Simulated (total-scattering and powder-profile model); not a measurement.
# When intensities mislead: texture in CsPbCl₃

CsPbCl₃ in the trigonal space group R32, a = 8.006 Å and c = 9.887 Å (computed by DFT). The lines were simulated for Cu Kα₁ radiation, once for crystallites that point in all directions alike and once for a sample with a preferred orientation. Lines that stand closer than their width are drawn as one, and each pattern is scaled to its own strongest.

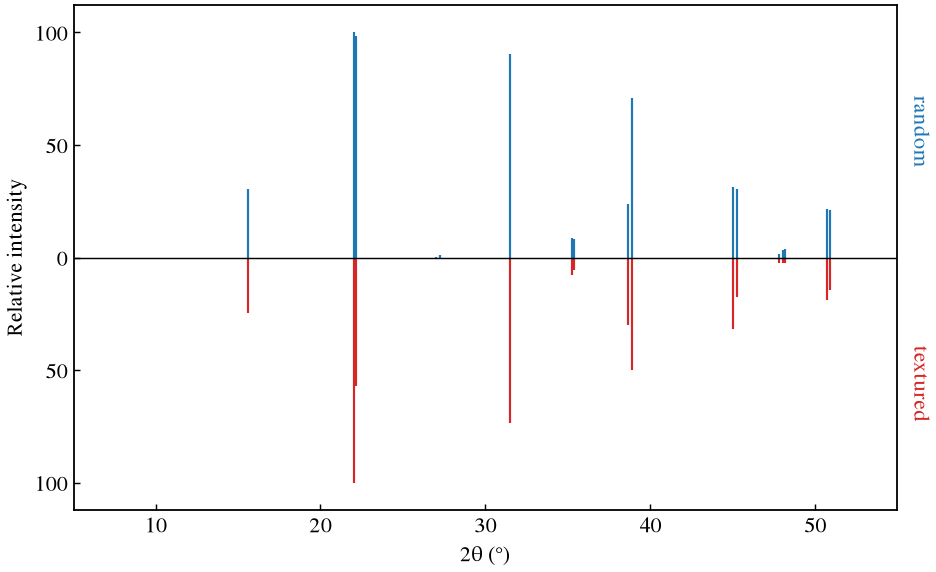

The clearest sign is the peak at 22.2°, (110): 98 % of the strongest in the random powder, 57 % in the textured one. The texture follows the March–Dollase function with parameter 1.5, over 1: crystallites lie mostly with (110) planes (on hexagonal axes) standing on the sample's surface, as needles do, and reflections of planes near to (110) lose. All lines stay in place. Only the intensities mislead, for instance when they are used to find atomic positions or phase fractions. Whether CsPbCl₃ takes this structure at room conditions isn't tested here.
